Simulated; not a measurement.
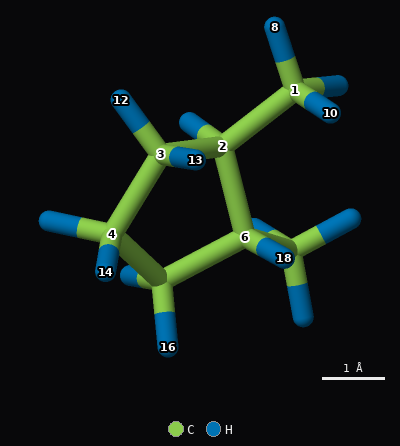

*The input geometry (stick view, seen at a tilt; atoms are numbered from 1 in the order of the input).*

Bond lengths as drawn: C–C 1.51 to 1.54 Å and C–H 1.09 to 1.10 Å.

**C$_{7}$H$_{14}$: single-point calculation**

The run: single-point calculation of C$_{7}$H$_{14}$, multiplicity 5. Method and program: UKS PBE0-DH/aug-cc-pVDZ.

Some settings of this run were made unusual or wrong on purpose. The geometry comes from this level: PBE0-D4/def2-TZVP. Figures and captions count atoms from 1; the log counts them from 0 in places.

Log
```
Functional definition: PBE0-DH
  name "PBE0-DH"
  cite "Brémond & Adamo, J. Chem. Phys. 135, 024106 (2011) doi:10.1063/1.3604569"
  cite "Perdew, Burke & Ernzerhof, Phys. Rev. Lett. 77, 3865 (1996) doi:10.1103/PhysRevLett.77.3865"
  parameter a = 1/2
  parameter c = 1/8
  exchange = (1 - a)*pbe_x + a*exact_x
  correlation = (1 - c)*pbe_c + c*(mp2_os + mp2_ss)
5500 factors; integrals over basis functions are off by at most 3.2e-9 eV
mean field evaluation 1: about -7443.6361 eV, gradient 4.9e1 eV
mean field evaluation 2: about -7443.6381 eV, gradient 4.9e1 eV
mean field evaluation 4: about -7457.8104 eV, gradient 8.1e0 eV
mean field evaluation 8: about -7458.3489 eV, gradient 5.3e-1 eV
mean field evaluation 16: about -7458.9624 eV, gradient 3.5e-1 eV
mean field evaluation 32: about -7458.7576 eV, gradient 3.4e0 eV
mean field evaluation 64: about -7458.9733 eV, gradient 2.3e-1 eV
mean field -7458.97427031 eV, -274.1122485596 hartree, gradient 1.9e-8 eV, S^2 6.011160; 8 other end points of the search recorded, 0 dependent functions left out
7 core orbitals not correlated: weight in the atoms' cores, before any rotation towards them, 1.000 or more for the frozen orbitals, at most 0.000 for the correlated occupied ones
reference -7458.97427295 eV, -274.1122486565 hartree; 23, 19 occupied and 257, 261 virtual orbitals, 5500 factors
second order -36.51566861 eV of doubles, -0.00000000 eV of singles
the calculation of the forces begins
Total energy: -7463.53873152 eV, -274.2799894153 hartree
Atom 0 at     1.194582    -1.682899    -0.608633 Å, force    -0.639797    -0.134639     0.560723 eV/Å
Atom 1 at     0.040957    -0.730320    -0.372917 Å, force     4.736132     1.082823    -4.585075 eV/Å
Atom 2 at    -0.350412     0.089599    -1.600874 Å, force    -2.938788     0.487775     3.647246 eV/Å
Atom 3 at    -1.135332     1.297253    -1.058398 Å, force     3.244214    -3.329158     2.844056 eV/Å
Atom 4 at    -0.860475     1.322144     0.456761 Å, force     2.721703    -0.633403    -3.729927 eV/Å
Atom 5 at     0.293857     0.346669     0.683873 Å, force    -5.263604    -0.463090     4.100935 eV/Å
Atom 6 at     0.400793    -0.161006     2.106820 Å, force     0.664715     0.101713    -0.535060 eV/Å
Atom 7 at     0.962882    -2.399885    -1.400643 Å, force    -0.075409    -0.099400    -0.234465 eV/Å
Atom 8 at     1.440079    -2.254473     0.289900 Å, force    -0.105923    -0.028384     0.059463 eV/Å
Atom 9 at     2.091336    -1.132611    -0.911546 Å, force     0.066112     0.159793    -0.186483 eV/Å
Atom 10 at    -0.835969    -1.307914    -0.044408 Å, force    -1.781867    -0.564681     1.229557 eV/Å
Atom 11 at    -0.915437    -0.493328    -2.331965 Å, force    -0.269790    -0.434534    -0.939828 eV/Å
Atom 12 at     0.563315     0.425303    -2.103890 Å, force     1.210618     0.582620    -0.916547 eV/Å
Atom 13 at    -0.813245     2.222532    -1.540575 Å, force    -0.064197     1.616347    -0.695197 eV/Å
Atom 14 at    -2.204474     1.200611    -1.258780 Å, force    -1.641129     0.151423    -0.789061 eV/Å
Atom 15 at    -0.640983     2.323676     0.833908 Å, force    -0.117898     0.945002     0.542145 eV/Å
Atom 16 at    -1.737040     0.963975     1.007779 Å, force    -1.373887    -0.311515     0.764181 eV/Å
Atom 17 at     1.234614     0.849434     0.414485 Å, force     1.813239     0.545680    -1.210926 eV/Å
Atom 18 at    -0.512489    -0.691691     2.394955 Å, force    -0.248598     0.053602     0.012057 eV/Å
Atom 19 at     0.542352     0.661488     2.812883 Å, force    -0.033668     0.228771     0.130988 eV/Å
Atom 20 at     1.241108    -0.848557     2.231244 Å, force     0.097823     0.043255    -0.068784 eV/Å
Dipole moment:     0.299667    -0.349382     0.284267 e Å
```

This output came from the following input.

Input file
```yaml
crystal:
  periodic: [false, false, false]
  atoms:
    - {symbol: C, position_ang: [1.194582, -1.682899, -0.608633]}
    - {symbol: C, position_ang: [0.040957, -0.730320, -0.372917]}
    - {symbol: C, position_ang: [-0.350412, 0.089599, -1.600874]}
    - {symbol: C, position_ang: [-1.135332, 1.297253, -1.058398]}
    - {symbol: C, position_ang: [-0.860475, 1.322144, 0.456761]}
    - {symbol: C, position_ang: [0.293857, 0.346669, 0.683873]}
    - {symbol: C, position_ang: [0.400793, -0.161006, 2.106820]}
    - {symbol: H, position_ang: [0.962882, -2.399885, -1.400643]}
    - {symbol: H, position_ang: [1.440079, -2.254473, 0.289900]}
    - {symbol: H, position_ang: [2.091336, -1.132611, -0.911546]}
    - {symbol: H, position_ang: [-0.835969, -1.307914, -0.044408]}
    - {symbol: H, position_ang: [-0.915437, -0.493328, -2.331965]}
    - {symbol: H, position_ang: [0.563315, 0.425303, -2.103890]}
    - {symbol: H, position_ang: [-0.813245, 2.222532, -1.540575]}
    - {symbol: H, position_ang: [-2.204474, 1.200611, -1.258780]}
    - {symbol: H, position_ang: [-0.640983, 2.323676, 0.833908]}
    - {symbol: H, position_ang: [-1.737040, 0.963975, 1.007779]}
    - {symbol: H, position_ang: [1.234614, 0.849434, 0.414485]}
    - {symbol: H, position_ang: [-0.512489, -0.691691, 2.394955]}
    - {symbol: H, position_ang: [0.542352, 0.661488, 2.812883]}
    - {symbol: H, position_ang: [1.241108, -0.848557, 2.231244]}
basis:
  gaussian: {orbitals: aug-cc-pVDZ, nuclear_model: gaussian}
magnetization: {spin_polarized: true, initial_magnetization: 4}
hamiltonian: {xc: {name: PBE0-DH}}
accuracy: high
output: {forces: true}
```

Launch command:
```bash
dft run in.yaml --threads 2 --pin off --events-out ev --progress --plain --max-ram 32768MiB --backend cuda --devices 0, --max-vram 18GiB
```

What the run reported

```csv
quantity,value
outcome,converged
total energy,−7463.5387 eV
mean-field energy,−7458.9743 eV
⟨S²⟩,6.011
SCF solution under orbital rotations,stable
largest force (length of the vector),6.689 eV/Å
dipole moment,2.60 D
hardware,"2 CPU threads, shared host"
wall time,33 s (CPU time 43 s)
peak memory,4 GiB
```

Diagnosis

A setting was made wrong on purpose: spin. The program still converged, but the numbers can't be taken as results for the intended system.

Hardware: one NVIDIA H100 GPU, with 2 threads of AMD EPYC 7R13. The machine and GPU were shared, and the program was a development build.
